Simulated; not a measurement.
# Energy cuts through the bands of monolayer Pb₂Bi₂Se₅

A single sheet of Pb₂Bi₂Se₅, cut from the crystal (space group P3̄m1), with relaxed atoms (a = 4.137 Å in the plane). On the left, the states along lines of the zone; on the right, cuts at fixed wave vector, each scaled to its own maximum. Computed with PBEsol (a plane-wave cutoff of 420 eV and 6 × 6 × 1 k-points). Zero is the highest filled state on the path.

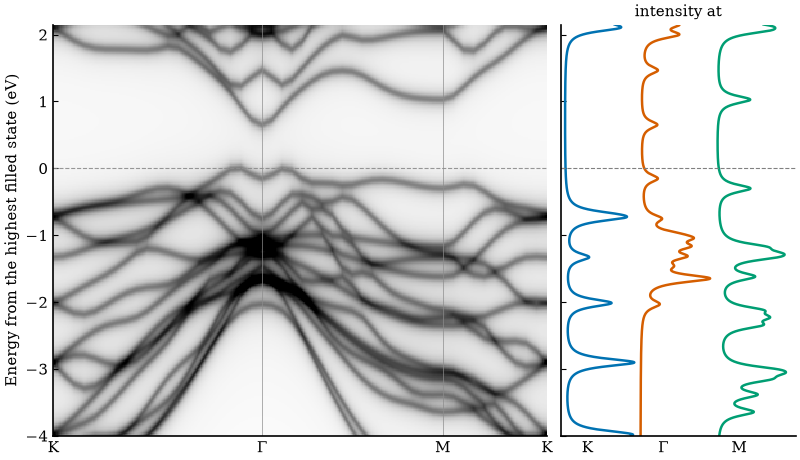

The highest filled state on the path lies between Γ and K, about 10 % of the way from Γ, the lowest empty one at Γ: an indirect gap of 0.65 eV, with 0.80 eV for the smallest vertical step, at Γ. The curve at Γ has its uppermost filled peaks at −0.15, −0.76, −1.04 and −1.16 eV.

For this picture levels are drawn 140 meV wide (full width at half height), and joined by number between the computed points, so a crossing can look like a narrow gap; dark means much weight. Kohn–Sham levels stand in for the energies that photoemission would measure, and matrix elements, which fade or hide some bands in a real spectrum, are left out. Photoemission itself sees only the part below zero. Whether Pb₂Bi₂Se₅ takes this crystal structure at room conditions isn't tested here. Gaps from this functional are too small as a rule. Spin–orbit coupling is left out; a second run with it takes the gap on the mesh from 0.80 to 0.33 eV.

Cost of the run (SCF, states at listed k-points and DOS, PBEsol, Bi2Pb2Se5, 9 atoms, k-mesh 6×6×1, cutoff 420 eV): 23 s of wall time on 4 threads of Arm Neoverse V2, shared host.
